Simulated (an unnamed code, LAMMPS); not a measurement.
# Settings and their price: liquid HfO2 at 3173 K (129 atoms)

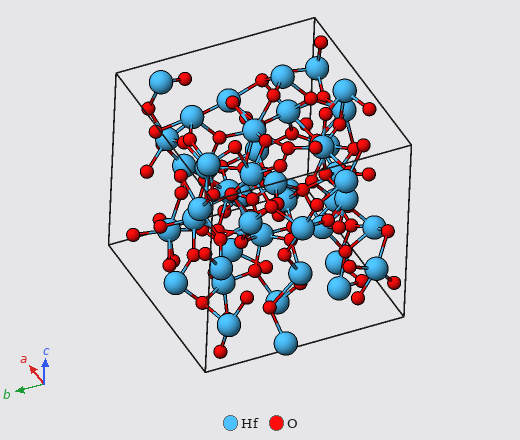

The cell (hafnium blue, oxygen red). Bonds to atoms that aren't drawn are left out. Some periodic images of atoms are drawn too.

Density of this cell: 8.15 g/cm³. The cell holds 129 atoms: 43 Hf and 86 O. Cell: a = 12.261 Å, b = 12.261 Å, c = 12.261 Å, α = 90.0°, β = 90.0°, γ = 90.0°. 129 atoms (43 Zr, 86 O) placed at random at 4.77 g/cm³, melted at 4500 K for 20 ps at fixed volume with the Morse and Coulomb pair potential with partial charges (Pedone, Malavasi, Menziani, Cormack and Segre, J. Phys. Chem. B 110, 11780 (2006)). Snapshot at the end of a hold of 20 ps at 3173 K and fixed volume. Then Zr was replaced by Hf (the potential has no terms for the new elements, so the cell is a start for a DFT relaxation).

Geometry: as built.

Reference run: Kohn-Sham DFT, PBE, PAW (set soft_2), plane waves (unnamed code), cutoff 420 eV, Γ point, gaussian smearing of 0.05 eV.

| Item | Value |
| --- | --- |
| r.m.s. force component | 1.702 eV/Å |
| pressure | -8.881 GPa |
| gap (highest filled to lowest empty level) | 0.4669 eV |
| SCF cycles | 13 |
| time | 84 s on 8 threads of Arm Neoverse V1, shared host |

Q: Estimate how much each variant changes the results, and its time and memory.
- support functions low
- JTH PAW set (1380 eV)
- k-mesh 2×2×2
- cutoff 300 eV
- functional r2SCAN (500 eV)
- dispersion D4

Each row is set against the plane-wave reference (Kohn-Sham DFT, PBE, PAW (set soft_2), plane waves; r.m.s. force component 1.70 eV/Å). Energies are set beside the reference only for runs with its functional, potentials and electron count. The program adds a Pulay correction for the finite basis to its stress, so pressure follows the cutoff otherwise than in a code without one. Times are for 8 threads of Arm Neoverse V1, shared host. The reference's time includes grids, which some other runs skip.

| run | Δ force, r.m.s. (meV/Å) | share of r.m.s. force (%) | Δ energy (meV/atom) | Δ pressure (GPa) | Δ gap (eV) | cycles | time | host memory (GiB) |
| --- | --- | --- | --- | --- | --- | --- | --- | --- |
| reference | - | - | - | - | - | 13 | 84 s | 4.3 |
| support functions low | 2.23 | 0.131 | -6.13 | -0.0262 | 0 | 19 | 5.7 min | 6.3 |
| JTH PAW set (1380 eV) | 44.8 | 2.63 | - | -1.39 | -0.0269 | 16 | 4 min | 17 |
| k-mesh 2×2×2 | 6.86 | 0.403 | -0.460 | 0.012 | 0.0046 | 13 | 17 min | 23 |
| cutoff 300 eV | 122 | 7.16 | 322 | 0.114 | 3.0e-4 | 13 | 50 s | 2.8 |
| functional r2SCAN (500 eV) | 114 | 6.68 | - | -4.64 | 0.192 | 12 | 2.1 min | 7.0 |
| dispersion D4 | 13.4 | 0.788 | - | -1.88 | 0 | 13 | 78 s | 4.3 |

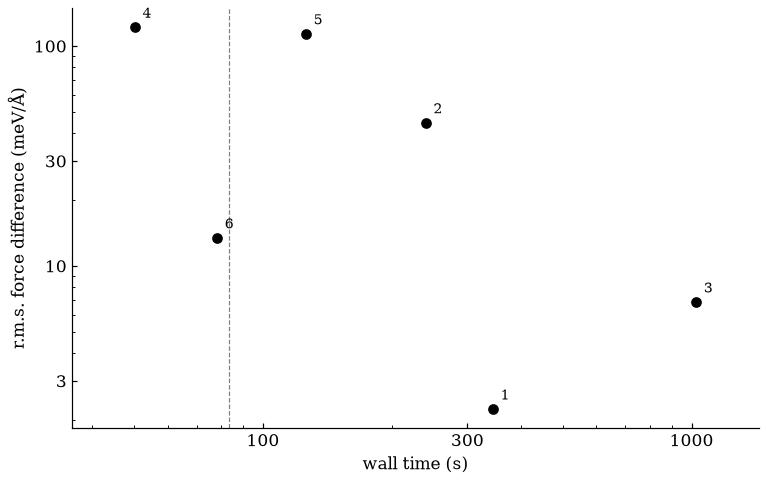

Force difference from the reference against wall time; the dashed line marks the reference's time. Points: 1 support functions low; 2 JTH PAW set (1380 eV); 3 k-mesh 2×2×2; 4 cutoff 300 eV; 5 functional r2SCAN (500 eV); 6 dispersion D4.

Among the changes of functional, dispersion, potentials or spin set against this reference, functional r2SCAN (500 eV) moves the forces most, by 114 meV/Å r.m.s. (6.7 %). Among numerical settings the force difference runs from 2.2 meV/Å (support functions low) to 122 meV/Å (cutoff 300 eV). At 129 atoms the run with support functions low takes roughly 4.1 times the time of plane waves (whose run also made extra analyses, so the like-for-like ratio is larger), in 19 SCF cycles against 13. Differences between support functions and plane waves include what basis error the plane-wave run still has. 

[Hosts, paths, dates, database ids (printed as entryN), source tags and the programs' standing remarks are cut or masked in the printed files.]
